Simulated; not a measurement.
# Single-point calculation of LiCu2P2

System: LiCu2P2 (5 atoms in the cell).
Method: DFT r2SCAN, scalar-relativistic, plane waves, PAW, no spin polarisation.

The structure derives from an entry of the Crystallography Open Database. It belongs to a series of runs on one base structure; here: bands on a fine mesh, Fermi surface. Figures and captions count atoms from 1; the log counts them from 0 in places.

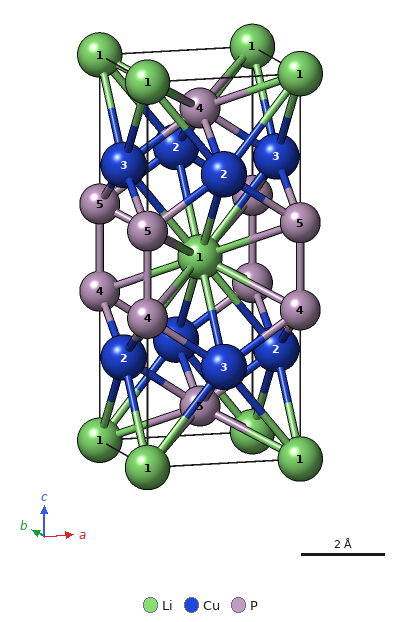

Fig. 1: The structure as given in the input (ball-and-stick view of the cell 2 times as large as that of the calculation, set on its symmetry axes, seen slightly off an axis; atoms are numbered from 1 in the order of the input). An atom can appear more than once, as a periodic image.

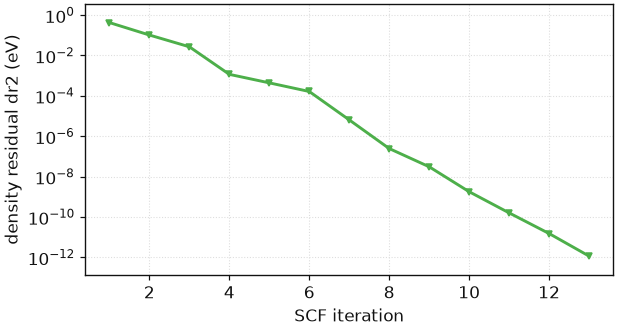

Fig. 2: Convergence of the self-consistent field: density residual dr2 against the SCF iteration. The residual falls at every step.

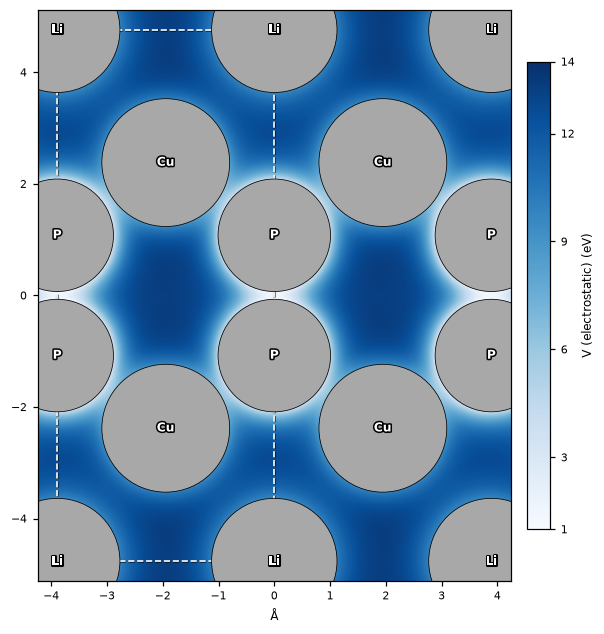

Fig. 3: Electrostatic potential (local pseudopotential plus Hartree) felt by an electron on the (010) plane of the conventional cell. Grey discs, where drawn, cover atomic cores. Outside the cores the potential energy rises away from the atoms and is highest about 1.9 Å from the nearest atoms; outside the discs it spans about 12 eV, and its zero is arbitrary. Core electrons are frozen (PAW), so the fields are smoothed inside the atomic spheres.

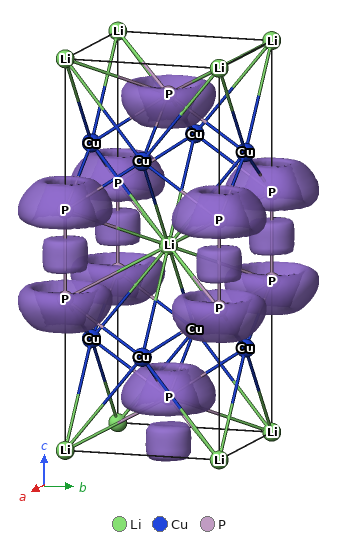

Fig. 4: Isosurface of the electron localisation function at 0.75 (purple), seen slightly off an axis. Core shells and regions of very low density are left out. Sticks mark near contacts. The outline is the cell set on symmetry axes. Along the contacts the grid gives the following. Cu–P (2.34 Å): the ELF is about 0.50 at the midpoint.

The input and output of the run follow.

**The input**
```yaml
crystal:
  lattice:
    - [-1.9460766195, 1.9460766195, 4.7623659515]
    - [1.9460766195, -1.9460766195, 4.7623659515]
    - [1.9460766195, 1.9460766195, -4.7623659515]
  atoms:
    - { symbol: Li, position: [0.0, 0.0, 0.0] }
    - { symbol: Cu, position: [0.75, 0.25, 0.5] }
    - { symbol: Cu, position: [0.25, 0.75, 0.5] }
    - { symbol: P, position: [0.3867967718, 0.3867967718, 0.0] }
    - { symbol: P, position: [0.6132032282, 0.6132032282, 0.0] }
basis:
  ecutwfc: 500
  ecutrho_ratio: 4
kpoints:
  mp_grid: { grid: [10, 10, 10] }
hamiltonian:
  xc: r2scan
scf:
  occupations: { method: gaussian, width: 0.05 }
output:
  forces: true
  stress: true
  eigenvalues: true
  eigenstates:
    nscf_kmesh: { grid: [16, 16, 16] }
    de_dk: true
    e_range: [-2.5, 2.5]
  write_density: true
  write_potential: true
  elf: true
  volumetric_format: npy
```

Launched with:
```bash
dft run input.yaml --threads 8 --pin off --max-ram 15360MiB --backend cpu --events-out ev --progress --plain --runs-dir out
```

**What the program printed**
```
Engine: dft, aarch64-unknown-linux-gnu
Pseudopotentials: kind: paw
Pseudopotential: Li, paw, valence charge 3, recommended cutoff 500 eV (meta_gga), Li.paw
Pseudopotential: Cu, paw, valence charge 19, recommended cutoff 500 eV (meta_gga), Cu.paw
Pseudopotential: P, paw, valence charge 5, recommended cutoff 500 eV (meta_gga), P.paw
Functional definition: r2SCAN
  parameter k0 = 0.174
  parameter k1 = 0.065
  parameter a1 = 4.9479
  exchange = r2scan_x(k0 = k0, k1 = k1, a1 = a1)
  correlation = r2scan_c
Crystal: 5 atoms, lattice volume = 72.144 Å³
Basis set: ecut = 500 eV, 1785 PW (Γ), exchange–correlation on 180×180×180 points (64 copies of the dense FFT grid, shifted against one another)
Bands: 31, of which v1, the nominal top of the filled ones, is band 26 counted from 1 (25 counted from 0)
Symmetry: 16 space group operations
Space group: I4/mmm (ITA 139), of the structure as read, at distance tolerance 4.2e-5 Å
k-points: 102 of 1000
Non-local potential: Li, projectors of the file, l = 0: 3, l = 1: 2, l = 2: 1
Non-local potential: Cu, projectors of the file, l = 0: 3, l = 1: 2, l = 2: 3, l = 3: 1
Non-local potential: P, projectors of the file, l = 0: 2, l = 1: 2, l = 2: 2
PAW form: soft (Blöchl's): semilocal exchange-correlation on the pseudo side does not see the compensation charge
PAW frozen core: Cu, regenerated for the run's functional (the file was generated under x = pbe(κ = 0.804, μ = 0.2195149727645171), c = pbe(β = 0.06672455060314922))
PAW frozen core: P, regenerated for the run's functional (the file was generated under x = pbe(κ = 0.804, μ = 0.2195149727645171), c = pbe(β = 0.06672455060314922))
PAW one-centre angular grid: Li, 302 points (default); XC on 327 of its mesh's 2665 points in the sphere
PAW one-centre angular grid: Cu, 590 points (default); XC on 160 Gauss nodes
PAW one-centre angular grid: P, 302 points (default); XC on 160 Gauss nodes
Initial density: superposition of atomic densities (neutral atoms: chi_scale 0, normalization atom), corrected by the library's trained network
Initial wavefunctions: pseudopotential atomic-orbital guess
Functional: x = r2scan, c = r2scan; τ floored in thin density (d = 2e-4 eV/Å³)
SCF iter   1: F=—  HF=-14987.877093 eV  |F-HF|=—  |Δ(HF+E_count)|=         —  Δρ=2.92e-2  dr2=4.26e-1  dr2_τ=1.36e-2  ethr=1.77e-3  ⟨swp⟩=6.5  Hψ=14316  notcnv=0
preconditioner: auto → Kerker (q_TF=auto, 2.575 Å⁻¹)  [metal: Δε(μ)=0.039 eV  Ē_g=8.868 eV  σ=0.050 eV  W_gap=0.41  n_scr=22 (ndim 8)  ℏωp=25.1 eV  f_vac=0.000  D(μ)=0.70/eV (n_scr^D=2)]
SCF iter   2: F=—  HF=-14987.902897 eV  |F-HF|=—  |Δ(HF+E_count)|=   2.58e-2  Δρ=1.71e-2  dr2=1.03e-1  dr2_τ=2.85e-3  ethr=8.34e-4  ⟨swp⟩=2.8  Hψ=6004  notcnv=0  defer=122
SCF iter   3: F=—  HF=-14987.860032 eV  |F-HF|=—  |Δ(HF+E_count)|=   4.29e-2  Δρ=6.15e-3  dr2=2.69e-2  dr2_τ=1.16e-4  ethr=2.01e-4  ⟨swp⟩=3.6  Hψ=7236  notcnv=0  defer=122
SCF iter   4: F=—  HF=-14987.854909 eV  |F-HF|=—  |Δ(HF+E_count)|=   5.12e-3  Δρ=1.15e-3  dr2=1.16e-3  dr2_τ=3.72e-5  ethr=5.27e-5  ⟨swp⟩=1.9  Hψ=4324  notcnv=0  defer=122
SCF iter   5: F=—  HF=-14987.855460 eV  |F-HF|=—  |Δ(HF+E_count)|=   5.50e-4  Δρ=5.52e-4  dr2=4.39e-4  dr2_τ=4.56e-6  ethr=2.27e-6  ⟨swp⟩=2.1  Hψ=4647  notcnv=0  defer=122
SCF iter   6: F=—  HF=-14987.855450 eV  |F-HF|=—  |Δ(HF+E_count)|=   1.02e-5  Δρ=4.37e-4  dr2=1.64e-4  dr2_τ=7.53e-7  ethr=8.60e-7  ⟨swp⟩=2.2  Hψ=4829  notcnv=0  defer=122
SCF iter   7: F=—  HF=-14987.855432 eV  |F-HF|=—  |Δ(HF+E_count)|=   1.78e-5  Δρ=6.94e-5  dr2=6.44e-6  dr2_τ=1.88e-7  ethr=3.21e-7  ⟨swp⟩=2.5  Hψ=4602  notcnv=0  defer=122
SCF iter   8: F=—  HF=-14987.855431 eV  |F-HF|=—  |Δ(HF+E_count)|=   7.85e-7  Δρ=1.37e-5  dr2=2.45e-7  dr2_τ=1.84e-8  ethr=1.26e-8  ⟨swp⟩=2.1  Hψ=4824  notcnv=0  defer=122
SCF iter   9: F=—  HF=-14987.855461 eV  |F-HF|=—  |Δ(HF+E_count)|=   2.95e-5  Δρ=5.49e-6  dr2=3.06e-8  dr2_τ=1.02e-9  ethr=4.80e-10  ⟨swp⟩=2.0  Hψ=4819  notcnv=0  defer=122
SCF iter  10: F=—  HF=-14987.855461 eV  |F-HF|=—  |Δ(HF+E_count)|=   1.22e-8  Δρ=1.35e-6  dr2=1.78e-9  dr2_τ=5.86e-11  ethr=6.00e-11  ⟨swp⟩=2.0  Hψ=4680  notcnv=0  defer=122
SCF iter  11: F=—  HF=-14987.855461 eV  |F-HF|=—  |Δ(HF+E_count)|=  4.29e-10  Δρ=4.05e-7  dr2=1.59e-10  dr2_τ=1.10e-12  ethr=3.49e-12  ⟨swp⟩=2.0  Hψ=4658  notcnv=0  defer=122
SCF iter  12: F=—  HF=-14987.855461 eV  |F-HF|=—  |Δ(HF+E_count)|=  4.55e-11  Δρ=1.07e-7  dr2=1.51e-11  dr2_τ=1.68e-12  ethr=1.00e-12  ⟨swp⟩=1.5  Hψ=3747  notcnv=0  defer=122
SCF iter  13: F=-14987.855461 eV  HF=-14987.855461 eV  |F-HF|=3.64e-12  |Δ(HF+E_count)|=  5.46e-12  Δρ=4.79e-8  dr2=1.15e-12  dr2_τ=1.12e-14  ethr=1.00e-12  ⟨swp⟩=12.5  Hψ=17725  notcnv=0
SCF 1 converged in 13 iterations: F = -14987.855461 eV  dr2 = 1.15e-12
  greatest PAW one-centre occupation: 1.000 electrons in one spin orbital (limit 2), on the Cu atom at site 2 (counted from 0), in its partial waves of l = 0
NSCF: frozen V_eff on 349 k-points
SCF converged after 13 iterations
Free energy (F): -14987.855461 eV
Harris-Foulkes:  -14987.855461 eV  (|F-HF|=3.64e-12)
Internal energy: -14987.854514 eV  (E = F + TS)
E sigma→0 (E₀):  -14987.854987 eV
Entropy (-TS):   -0.000947 eV (-0.189 meV/atom)
Fermi energy:    10.306761 eV
--- Per-component energies (eV) ---
  E_band       = -1073.831898
  E_kinetic    = 763.209602
  E_local      = -11973.084981  (includes V_loc(G=0)·N_el)
  E_nonlocal   = 824.588135
  E_hartree    = 5349.450613
  E_xc         = -296.423725
  E_vxc        = -397.160900  (∫ρ·V_xc dr)
  E_paw        = -4530.389107  (= ΣΔE_a)
  E_vpaw       = -1015.375633  (= ΣTr[D̂ρ^β])
  E_aug_tail   = 0.000221  (compensation charges beyond the density's cutoff)
  E_vtau       = 25.090325  (kinetic-family band-sum trace: ∫τ·v_τ [+ j·A + Jᵃ·Aᵃ] dr)
  E_ewald      = -5124.421372
  E_core_change = -0.783900  (= ΣΔE_core)
  E_smearing   = -0.000947  (= −TS)
  E_closure    = 0.000000  (closes the sum)
  Σ components = -14987.855461   (vs F -14987.855461, Δ=0.00e0)
--- Forces (eV/Å), atoms counted from 1 ---
  atom   1  Li     0.00000000     0.00000000     0.00000000
  atom   2  Cu     0.00000000     0.00000000     0.00000000
  atom   3  Cu     0.00000000     0.00000000     0.00000000
  atom   4  P      0.00000000    -0.00000000    -0.00091417
  atom   5  P      0.00000000    -0.00000000     0.00091417
  max |Σ_I F_I| component: 6.94e-18 eV/Å
--- Stress (GPa, compression-positive) ---
       -2.008364       0.000000       0.000000
        0.000000      -2.008364       0.000000
        0.000000      -0.000000      -2.047747
  P = ⅓ Tr σ = -2.0215 GPa (-20.215 kbar)
--- Band table (eV; the first three rows and the last of 102) ---
  k-point 0: bands = ["-106.8150", "-106.8120", "-62.6532", "-62.6532", "-62.6343", "-62.6311", "-62.6311", "-62.6301", "-38.3522", "-4.0896", "0.2674", "2.6183", "5.0584", "5.0584", "5.8590", "5.9886", "6.4870", "6.4870", "6.8832", "7.0019", "7.2484", "7.6937", "8.5780", "8.5780", "9.4889", "9.4889", "12.9788", "13.2305", "13.5235", "13.8868", "18.0171"]
  k-point 1: bands = ["-106.8149", "-106.8121", "-62.6535", "-62.6509", "-62.6341", "-62.6334", "-62.6309", "-62.6303", "-38.3522", "-3.9840", "0.2712", "2.7066", "4.9288", "5.0697", "5.9211", "6.0219", "6.3364", "6.5697", "6.8487", "6.9786", "7.1864", "7.4081", "8.2562", "8.5141", "9.0742", "9.3843", "13.5353", "13.7108", "14.1864", "14.6718", "16.5223"]
  k-point 2: bands = ["-106.8145", "-106.8125", "-62.6540", "-62.6449", "-62.6395", "-62.6336", "-62.6309", "-62.6304", "-38.3520", "-3.6912", "0.2754", "2.9372", "4.6555", "5.0847", "5.7479", "6.0665", "6.0730", "6.7456", "6.8819", "6.9034", "7.0425", "7.0910", "7.6544", "8.3251", "8.4296", "9.1049", "14.3395", "14.6112", "14.9706", "15.6374", "16.4906"]
  k-point 101: bands = ["-106.8150", "-106.8120", "-62.6532", "-62.6532", "-62.6343", "-62.6311", "-62.6311", "-62.6301", "-38.3522", "-3.2459", "-1.9655", "4.0636", "5.5766", "5.5766", "5.7988", "5.7988", "5.8671", "6.0861", "6.8788", "7.2513", "7.6000", "7.6000", "7.6937", "8.7443", "12.0233", "12.1024", "12.3070", "12.3070", "12.5131", "14.8420", "14.8420"]
--- Fermi surface from the table of eigenstates, both spin states counted (twice the sheets' area in a run without spin) ---
  How far the three rows differ hints at the mesh's error and does not bound it.
  reading                E - E_F (eV)   area (Å⁻²)  resistivity times mean free path along x, y, z (Ω·m²), under one mean free path over the surface
  by tetrahedra               -0.0302       17.605  1.7823e-15  1.7823e-15  1.6516e-15
  by the states' slopes       -0.0197       17.110  1.8376e-15  1.8376e-15  1.6930e-15
  on every second point       -0.0488       17.675  1.8034e-15  1.8034e-15  1.5988e-15
```

**Summary**

| quantity | value |
| --- | --- |
| outcome | converged |
| space group (tolerance 0.01 Å) | I4/mmm (139) |
| electrons treated | 51 |
| free energy | −14987.8555 eV |
| Fermi energy | 10.307 eV |
| gap on the k-point mesh | none (metallic) |
| pressure | −2.02 GPa |
| largest force (length of the vector) | 0.001 eV/Å |
| hardware | 8 threads of Arm Neoverse V2, 24 GiB of memory available, shared host |
| wall time | 12 s (CPU time 94 s) |
| peak memory | 1.1 GiB |
